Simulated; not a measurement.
System: ThIr2.

Input file:

```
crystal:
  lattice:
    - [0.0, 3.821, 3.821]
    - [3.821, 0.0, 3.821]
    - [3.821, 3.821, 0.0]
  atoms:
    - { symbol: Th, position: [0.75, 0.75, 0.75] }
    - { symbol: Th, position: [0.5, 0.5, 0.5] }
    - { symbol: Ir, position: [0.125, 0.625, 0.125] }
    - { symbol: Ir, position: [0.125, 0.125, 0.625] }
    - { symbol: Ir, position: [0.625, 0.125, 0.125] }
    - { symbol: Ir, position: [0.125, 0.125, 0.125] }
hamiltonian:
  xc: pbesol
  pseudopotentials: { kind: paw }
kpoints:
  mp_grid: { grid: [5, 5, 5] }
scf:
  occupations: { method: fermi_dirac, width: 0.05 }
output:
  forces: true
  stress: true
  eigenvalues: true
  write_density: true
  write_potential: true
  elf: true
  volumetric_format: npy
relax:
  f_tol: 0.01
  max_steps: 40
  cell: { stress_tol: 0.05 }
```

Command:

```sh
dft run input.yaml --threads 2 --pin off --max-ram 5632MiB --backend cpu --events-out ev --progress --plain --runs-dir out
```

Below, planes, directions and counts refer to the conventional cell (a = 7.62 Å, b = 7.62 Å, c = 7.62 Å, α = 90.00°, β = 90.00°, γ = 90.00°).

The fields are those of the run's last geometry, not of the input's.

Space group Fd-3m.

Method: Kohn-Sham DFT of a periodic cell, PBEsol, built-in PAW.

What can the converged valence pseudo-density and electron localisation function tell about the bonding?

Answer. Ir–Ir (2.69 Å): ρ at the midpoint is about 0.46 e/Å³; the ELF is about 0.35 at the midpoint.
Th–Ir (3.16 Å): ρ at the midpoint is about 0.25 e/Å³; the ELF is about 0.25 at the midpoint (no localised pair shows between them).
Th–Th (3.30 Å): ρ is about 0.17 e/Å³ halfway; the ELF is about 0.10 at the midpoint; no shared electron pair shows on this line.

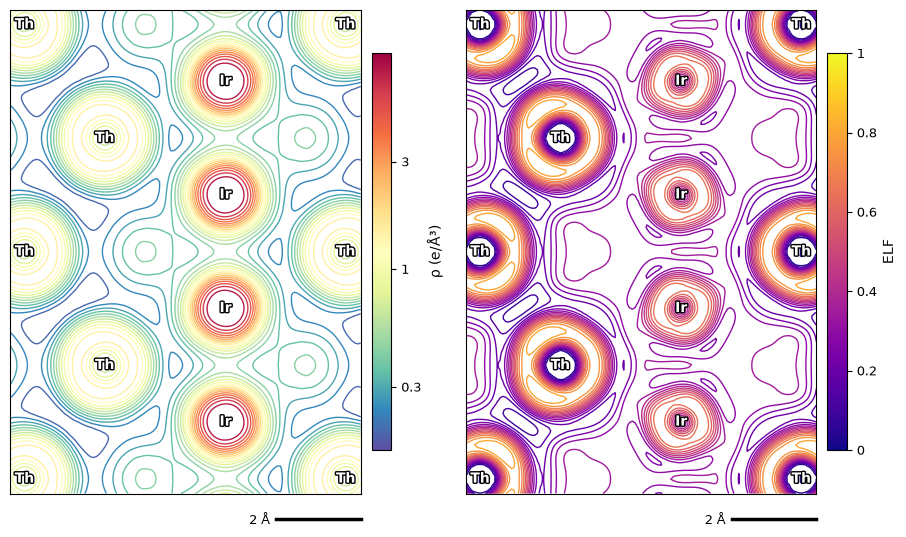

Computed valence pseudo-density and electron localisation function on the (011) plane of the conventional cell, in this order. 

Core electrons are frozen (PAW), and the valence fields are smoothed inside the atomic spheres.

Run time: the PBEsol cell relaxation behind this (6 atoms in its input) took 30 s on 2 threads of AMD EPYC 7571, with a peak memory of 0.5 GiB. The host was shared, so the time is rough. The program was a development build.
